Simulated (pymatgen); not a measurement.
# Diffraction lines of SmMn₂Si₂

SmMn₂Si₂ is tetragonal, space group I4/mmm (No. 139). The neutron powder pattern was calculated from the crystal structure from 0° to 150° for neutrons of 2.41 Å (kinematic theory, the nuclei alone scatter, the atoms at rest). Lines under 1 % of the strongest are left out.

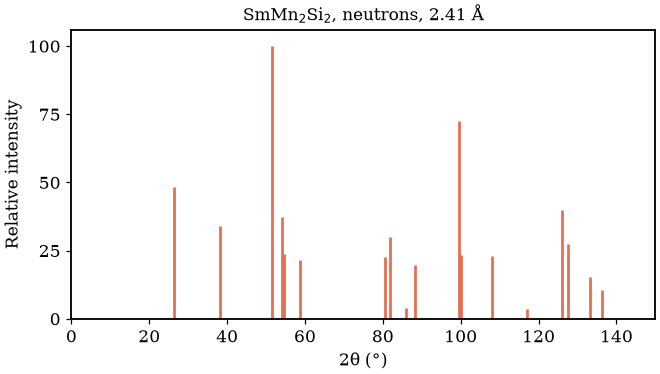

**What d belongs to the highest line, at 2θ = 51.45°?** d = λ / (2 sin θ) = 2.4100 / (2 × sin 25.725°) = 2.776 Å; the planes are (110).

**Where would the line at 54.10° stand with neutrons of 1.8 Å?** The spacing stays at 2.650 Å, so sin θ = 1.8 / (2 × 2.650) = 0.3396 and 2θ = 39.7°.

**(110) stands at 51.45° and (002) at 26.29°. What are a and c of this tetragonal cell?** (110) gives a = d√(h² + k²) = 2.776 × 1.414 = 3.93 Å; (002) gives c = 2d = 2 × 5.300 = 10.60 Å.

The run (pymatgen, neutron powder pattern, SmMn2Si2) took 2.4 s on 1 thread of AMD EPYC 7R43 (Zen 3), shared host.
